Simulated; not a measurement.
**Cs2HgSe2 (Pbam): G0W0 under other settings**

Aim: change settings of a G0W0 run on Cs2HgSe2 (Pbam) and see what moves.

Calculated with an electronic-structure code; G0W0 on PBE, plane waves, PAW; PAW set soft_1.

## (1) The starting structure

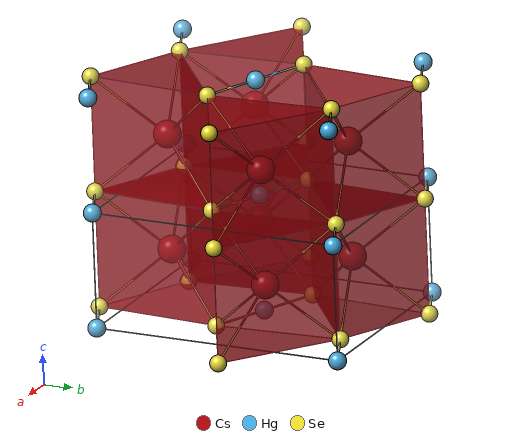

Start, viewed slightly off an axis; caesium red, mercury blue, selenium yellow. 1×1×2 cells are drawn. Some periodic images of atoms are drawn too.

The cell and positions come from the Crystallography Open Database and are kept as given unless a step says otherwise. Spin-orbit coupling is left out unless a step names it.

## (2) The base run: 2×2×4 mesh, 904 empty bands, screening to 100 eV, PAW set soft_1 files

Now the one-shot GW correction: screening in the RPA, then the self-energy of the levels asked for. This step takes PAW set soft_1 files.

File input.yaml:

```yaml
crystal:
  lattice:
    - [8.1849, 0.0, 0.0]
    - [0.0, 10.3302, 0.0]
    - [0.0, 0.0, 4.7112]
  atoms:
    - { symbol: Cs, position: [0.39222, 0.83311, 0.5] }
    - { symbol: Cs, position: [0.60778, 0.16689, 0.5] }
    - { symbol: Cs, position: [0.89222, 0.66689, 0.5] }
    - { symbol: Cs, position: [0.10778, 0.33311, 0.5] }
    - { symbol: Hg, position: [0.5, 0.5, 0.0] }
    - { symbol: Hg, position: [0.0, 0.0, 0.0] }
    - { symbol: Se, position: [0.23025, 0.59445, 0.0] }
    - { symbol: Se, position: [0.76975, 0.40555, 0.0] }
    - { symbol: Se, position: [0.73025, 0.90555, 0.0] }
    - { symbol: Se, position: [0.26975, 0.09445, 0.0] }
kpoints:
  mp_grid: { grid: [2, 2, 4] }
hamiltonian:
  xc: pbe
  pseudopotentials: { kind: paw, paw: { folder: soft_1 } }
scf:
  occupations: { method: fixed }
gw:
  n_empty_bands: 904
  ecut_chi: 100.0
  qp_bands: [v3, c3]
  qp_kpoints: band_edges
  screening: { model: contour_deformation }
```

Started as:

```
> dft run input.yaml --threads 2 --pin off --max-ram 92160MiB --backend cuda --events-out ev --progress --plain --runs-dir out --devices 1 --max-vram 13GiB
```

Numbers of over 12 decimals in the logs are rounded to 6 here.

The program printed:

```text
GPUs: using 1 of 1 available (devices: 1).
Engine: dft, x86_64-unknown-linux-gnu
Pseudopotentials: kind: paw
Pseudopotential: Cs, paw, valence charge 9, recommended cutoff 420 eV (normal), soft_1/Cs.paw
Pseudopotential: Hg, paw, valence charge 20, recommended cutoff 420 eV (normal), soft_1/Hg.paw
Pseudopotential: Se, paw, valence charge 16, recommended cutoff 420 eV (normal), soft_1/Se.paw
Functional definition: PBE
  parameter kappa = 0.804
  parameter beta = 0.066725
  exchange = pbe_x(kappa = kappa, mu = beta*pi^2/3)
  correlation = pbe_c(beta = beta)
device memory: the entry about to start is reckoned to put 3.6 GiB on a device that reports 51.6 GiB free (of which the cap on the GPU budget leaves the run 13.0 GiB)
GPU FFT provider: cuFFT
GPU libraries: cuBLAS 13.8.2, cuFFT 12.4.0, cuSOLVER 12.3.4
Crystal: 10 atoms, lattice volume = 398.340 Å³
Basis set: ecut = 420 eV, 7743 PW (Γ)
Bands: 84, of which v1, the nominal top of the filled ones, is band 70 counted from 1 (69 counted from 0)
Symmetry: 8 space group operations
Space group: Pbam (ITA 55), of the structure as read, at distance tolerance 7.4e-5 Å
k-points: 12 of 16
Non-local potential: Cs, projectors of the file, l = 0: 3, l = 1: 2, l = 2: 2, l = 3: 2
Non-local potential: Hg, projectors of the file, l = 0: 3, l = 1: 2, l = 2: 2, l = 3: 1
Non-local potential: Se, projectors of the file, l = 0: 2, l = 1: 2, l = 2: 3, l = 3: 1
PAW form: soft (Blöchl's): semilocal exchange-correlation on the pseudo side does not see the compensation charge
PAW one-centre angular grid: Cs, 194 points (default); XC on 64 Gauss nodes
PAW one-centre angular grid: Hg, 590 points (default); XC on 64 Gauss nodes
PAW one-centre angular grid: Se, 590 points (default); XC on 64 Gauss nodes
Initial density: superposition of atomic densities (chi_scale 0.1, normalization cell, long waves kept (reshape's long-wave potential 0.00 eV rms))
Initial wavefunctions: pseudopotential atomic-orbital guess
GPU buffer pool allocated for 138240 grid points (all kernels)
GPU transforms: local potential and band sums: pruned to the plane-wave sphere, on 60×72×32
Functional: x = pbe(κ = 0.804, μ = 0.219515), c = pbe(β = 0.066725)
SCF iter   1: F=—  HF=-72205.750035 eV  |F-HF|=—  |Δ(HF+E_count)|=         —  Δρ=4.04e-2  dr2=1.64e1  ethr=3.10e-3  ⟨swp⟩=4.7  Hψ=3071  notcnv=0  defer=118
preconditioner: auto → Resta (q_TF=auto, 2.292 Å⁻¹)  ε∞=3.9  [insulator: Δε(μ)=1.864 eV  Ē_g=9.449 eV  n_scr=76 (ndim 8)  ℏωp=16.2 eV  f_vac=0.021  ε∞_Penn≈3.9]
SCF iter   2: F=—  HF=-72201.213053 eV  |F-HF|=—  |Δ(HF+E_count)|=    4.54e0  Δρ=1.74e-2  dr2=2.92e0  ethr=3.10e-3  ⟨swp⟩=3.2  Hψ=1883  notcnv=0  defer=126
[...]
NSCF: frozen V_eff on 12 k-points
[...]
device memory: the entry about to start is reckoned to put 7.2 GiB on a device that reports 50.1 GiB free (of which the cap on the GPU budget leaves the run 13.0 GiB)
NSCF: frozen V_eff on 12 k-points
G₀W₀ screening: q 1/12
[... further progress lines ...]
SCF converged after 10 iterations
Free energy (F): -72199.938719 eV
Harris-Foulkes:  -72199.938719 eV  (|F-HF|=1.47e-8)
Internal energy: -72199.938719 eV  (E = F + TS)
E sigma→0 (E₀):  -72199.938719 eV
Fermi energy:    5.173163 eV
--- Per-component energies (eV) ---
  E_band       = -2932.076774
  E_kinetic    = 2174.522746
  E_local      = -22303.505315  (includes V_loc(G=0)·N_el)
  E_nonlocal   = -1162.171589
  E_hartree    = 10734.170252
  E_xc         = -1484.029521
  E_vxc        = -1417.140791  (∫ρ·V_xc dr)
  E_paw        = -48675.765348  (= ΣΔE_a)
  E_vpaw       = -1692.122606  (= ΣTr[D̂ρ^β])
  E_aug_tail   = -0.000543  (compensation charges beyond the density's cutoff)
  E_ewald      = -11483.159401
  E_smearing   = -0.000000  (= −TS)
  E_closure    = -0.000000  (closes the sum)
  Σ components = -72199.938719   (vs F -72199.938719, Δ=0.00e0)
--- Band table (eV; the first three rows and the last of 12) ---
  k-point 0: bands = [... 66 lower, 4.8315, 4.9859, 5.1111, 5.1461, 7.1768, 8.0338, 8.2945, 8.8750, ... 10 higher]
  k-point 1: bands = [... 66 lower, 4.6053, 4.7043, 4.8464, 4.8545, 7.5854, 8.0473, 8.1582, 8.8896, ... 10 higher]
  k-point 2: bands = [... 66 lower, 4.4693, 4.5926, 4.6310, 4.8666, 7.9747, 8.0084, 8.0294, 8.1734, ... 10 higher]
  k-point 11: bands = [... 66 lower, 4.4959, 4.4959, 5.0727, 5.0727, 7.5731, 7.5731, 8.3470, 8.3470, ... 10 higher]
--- G₀W₀: contour deformation, 7 samples at zero and on the imaginary axis and 1 off it, 16 q-points, 904 empty bands' worth ---
  eigenvalues of the whole cell's RPA ε∞ on this k-mesh (on a slab, of 1 + 4πα/V) = 3.3182, 3.6073, 4.5788; static W/v taken at q = 0 is 0.257034
  gw.qp_kpoints: band_edges: 12 of 12 stored k-points solved, in 1 pass; an edge of the gap read off the rows below is read off those points alone
    ik  band        ε_KS         Σx   Σc(E_QP)       V_xc       Z   E_QP_lin       E_QP  E_QP is
     0    68      4.9859   -17.5731     2.0677   -14.5485  0.7513     4.0058     4.0290  root
     0    69      5.1111   -17.4270     2.0244   -14.4541  0.7522     4.1406     4.1626  root
     0    70      5.1461   -17.5869     2.0315   -14.6060  0.7526     4.1749     4.1967  root
     0    71      7.1768    -9.4146    -2.9602   -12.8669  0.8034     7.6720     7.6689  root
     0    72      8.0338    -5.1090    -3.1520    -8.5557  0.8094     8.3298     8.3285  root
     0    73      8.2945   -10.6045    -3.2914   -14.5849  0.7861     8.9919     8.9835  root
     1    68      4.7043   -17.0712     2.1201   -13.9830  0.7469     3.7097     3.7362  root
     1    69      4.8464   -17.2206     2.0825   -14.1659  0.7506     3.8489     3.8742  root
[...]
11    70      5.0727   -17.5896     2.0290   -14.6114  0.7527     4.1013     4.1236  root
    11    71      7.5731    -5.0437    -3.0349    -8.3459  0.8119     7.8415     7.8405  root
    11    72      7.5731    -5.0437    -3.0349    -8.3459  0.8119     7.8415     7.8405  root
    11    73      8.3470   -10.3413    -3.3543   -14.4101  0.7874     9.0708     9.0615  root
```

The job ended after 1.8 min (1 × NVIDIA H100 80GB HBM3 (shared by 6 runs) with 2 threads of AMD EPYC 7R13 (Zen 3), shared host; peak memory 4.5 GiB).

This step gave:

| Quantity | Value |
| --- | --- |
| bands summed | 974 |
| RPA ε∞ on this mesh (eigenvalues) | 3.318, 3.607, 4.579 |
| plane waves in the screening matrix | 923 |
| q-points in the mesh | 16 |
| G0W0 gap on the mesh | 3.437 eV |
| k of the valence top | -0.5, 0, 0 |
| k of the conduction bottom | 0, 0, 0 |
| starting gap on the mesh | 2.004 eV |
| Z at the valence top | 0.7535 |
| Z at the conduction bottom | 0.8034 |
| least direct G0W0 gap on the computed points | 3.472 eV |

The gap on the mesh goes from 2.00 eV to 3.44 eV, a correction of +1.43 eV. Between the two edge states, bare exchange in place of the xc potential would open the gap by 6.40 eV, and correlation takes back 4.97 eV.

## (3) Variant: wider window of levels

input.yaml: that of step 2 with these lines changed.

```diff
@@ -17,3 +17,3 @@
 kpoints:
-  mp_grid: { grid: [2, 2, 4] }
+  mp_grid: { grid: [2, 2, 2] }
 hamiltonian:
@@ -25,5 +25,5 @@
   n_empty_bands: 904
-  ecut_chi: 100.0
-  qp_bands: [v3, c3]
-  qp_kpoints: band_edges
+  ecut_chi: 100
+  qp_bands: [v8, c6]
+  qp_kpoints: [[0, 0, 0]]
   screening: { model: contour_deformation }
```

The program printed:

```text
GPUs: using 1 of 1 available (devices: 1).
[...]
GPU FFT provider: cuFFT
GPU libraries: cuBLAS 13.8.2, cuFFT 12.4.0, cuSOLVER 12.3.4
Crystal: 10 atoms, lattice volume = 398.340 Å³
Basis set: ecut = 420 eV, 7743 PW (Γ)
Bands: 84, of which v1, the nominal top of the filled ones, is band 70 counted from 1 (69 counted from 0)
[... 1 set-up line left out ...]
[...]
k-points: 8
[...]
GPU buffer pool allocated for 138240 grid points (all kernels)
[...]
SCF iter   1: F=—  HF=-72205.524115 eV  |F-HF|=—  |Δ(HF+E_count)|=         —  Δρ=4.02e-2  dr2=1.60e1  ethr=3.10e-3  ⟨swp⟩=4.5  Hψ=2039  notcnv=0  defer=82
[...]
SCF iter  10: F=-72199.821821 eV  HF=-72199.821821 eV  |F-HF|=1.56e-8  |Δ(HF+E_count)|=   3.14e-7  Δρ=1.41e-6  dr2=1.62e-8  ethr=7.14e-11  ⟨swp⟩=14.5  Hψ=3086  notcnv=0
SCF 1 converged in 10 iterations: F = -72199.821821 eV  dr2 = 1.62e-8
[...]
NSCF: frozen V_eff on 8 k-points
[...]
G₀W₀ screening: q 1/8
[... further progress lines ...]
SCF converged after 10 iterations
Free energy (F): -72199.821821 eV
[...]
Internal energy: -72199.821821 eV  (E = F + TS)
E sigma→0 (E₀):  -72199.821821 eV
Fermi energy:    5.189591 eV
[...]
--- Band table (eV; the first three rows and the last of 8) ---
  k-point 0: bands = [... 66 lower, 4.8476, 5.0046, 5.1275, 5.1627, 7.1886, 8.0391, 8.3098, 8.8803, ... 10 higher]
  k-point 1: bands = [... 66 lower, 4.4876, 4.6092, 4.6477, 4.8847, 7.9787, 8.0120, 8.0447, 8.1821, ... 10 higher]
  k-point 2: bands = [... 66 lower, 4.6769, 4.6769, 5.1537, 5.1537, 7.6613, 7.6613, 8.6382, 8.6382, ... 10 higher]
  k-point 7: bands = [... 66 lower, 4.5122, 4.5122, 5.0915, 5.0915, 7.5756, 7.5756, 8.3619, 8.3619, ... 10 higher]
[...]
0    63      4.2222   -16.3168     1.9596   -13.4405  0.7437     3.2754     3.3055  root
     0    64      4.3215   -16.5778     2.2028   -13.4209  0.7378     3.3331     3.3674  root
     0    65      4.4890   -16.5718     2.3825   -13.2281  0.7317     3.4931     3.5279  root
     0    66      4.7603   -16.7311     2.0565   -13.7624  0.7434     3.8232     3.8480  root
     0    67      4.8476   -17.1416     2.2539   -13.9323  0.7414     3.8642     3.8923  root
     0    68      5.0046   -17.5454     2.0715   -14.5410  0.7488     4.0483     4.0716  root
     0    69      5.1275   -17.5842     2.1744   -14.4495  0.7479     4.1423     4.1672  root
     0    70      5.1627   -17.7424     2.1788   -14.6022  0.7484     4.1768     4.2014  root
     0    71      7.1886    -9.4500    -2.9376   -12.8546  0.8016     7.6585     7.6556  root
     0    72      8.0391    -5.1299    -3.1530    -8.5521  0.8071     8.3095     8.3083  root
     0    73      8.3098   -10.6310    -3.2780   -14.5726  0.7837     8.9819     8.9734  root
     0    74      8.8803    -5.6406    -3.4038    -9.3841  0.7920     9.2226     9.2201  root
     0    75      8.8845    -4.2234    -3.5218    -8.1093  0.8109     9.2508     9.2486  root
     0    76      9.5300    -5.3060    -3.5317    -9.3122  0.7976    10.0081    10.0044  root
```

Wall time 34 s (1 × NVIDIA H100 80GB HBM3 (shared by 6 runs) with 2 threads); peak memory 2.7 GiB; 55 s of CPU time.

Absolute levels on the run's own zero. QP, by row:

```tsv
k index	band	KS (eV)	Sigma_x (eV)	Sigma_c (eV)	Vxc (eV)	Z	QP linearised (eV)	QP (eV)	source	doubts
0	63	4.222	-16.32	1.96	-13.44	0.7437	3.275	3.305	root	
0	64	4.322	-16.58	2.203	-13.42	0.7378	3.333	3.367	root	
0	65	4.489	-16.57	2.382	-13.23	0.7317	3.493	3.528	root	
0	66	4.76	-16.73	2.057	-13.76	0.7434	3.823	3.848	root	
0	67	4.848	-17.14	2.254	-13.93	0.7414	3.864	3.892	root	
0	68	5.005	-17.55	2.071	-14.54	0.7488	4.048	4.072	root	
0	69	5.128	-17.58	2.174	-14.45	0.7479	4.142	4.167	root	
0	70	5.163	-17.74	2.179	-14.6	0.7484	4.177	4.201	root	
0	71	7.189	-9.45	-2.938	-12.85	0.8016	7.659	7.656	root	
0	72	8.039	-5.13	-3.153	-8.552	0.8071	8.309	8.308	root	
0	73	8.31	-10.63	-3.278	-14.57	0.7837	8.982	8.973	root	
0	74	8.88	-5.641	-3.404	-9.384	0.792	9.223	9.22	root	
0	75	8.884	-4.223	-3.522	-8.109	0.8109	9.251	9.249	root	
0	76	9.53	-5.306	-3.532	-9.312	0.7976	10.01	10	root
```

Against the base:

```tsv
setting	base	variant
mesh	2×2×4	2×2×2
levels asked	v3 to c3	v8 to c6
points asked	band edges	[[0, 0, 0]]
```

## (4) What came out

```yaml
base: 3.44 eV, 1.8 min
wider_window_of_levels: direct gap at the listed points 3.45 eV, 34 s
```

**Reading.** Wider window of levels: only the listed points were computed; the least direct gap there is 3.45 eV, with mesh, levels asked and points asked changed against the base. All runs here use a coarse mesh and modest cutoffs; they test settings and are not final values. The 2×2×4 mesh is coarse for this cell (its supercell is 16 Å along the shortest edge). The RPA ε∞ on it, from the PBE start, is 3.32, 3.61 and 4.58; such meshes misread the long-range screening, most where the gap is narrow. The many-body steps are scalar-relativistic: spin-orbit coupling is not in them.

[Paths, hosts, dates, memory and timing lines, banners, echoed tables and standing remarks are left out of the program output.]

[Logs are printed without paths, hosts, clocks, repeated set-up lines and the standing remarks that a program may print on its own settings, such as how far it seeks lower states.]

[Runs of the session that timed out or met a known fault of the program may be left out.]

[Cells called generated may have been cut or substituted from an entry of the Crystallography Open Database or the Materials Project.]

[Hosts, paths, dates, database ids (printed as entryN), source tags and the programs' standing remarks are cut or masked in the printed files.]
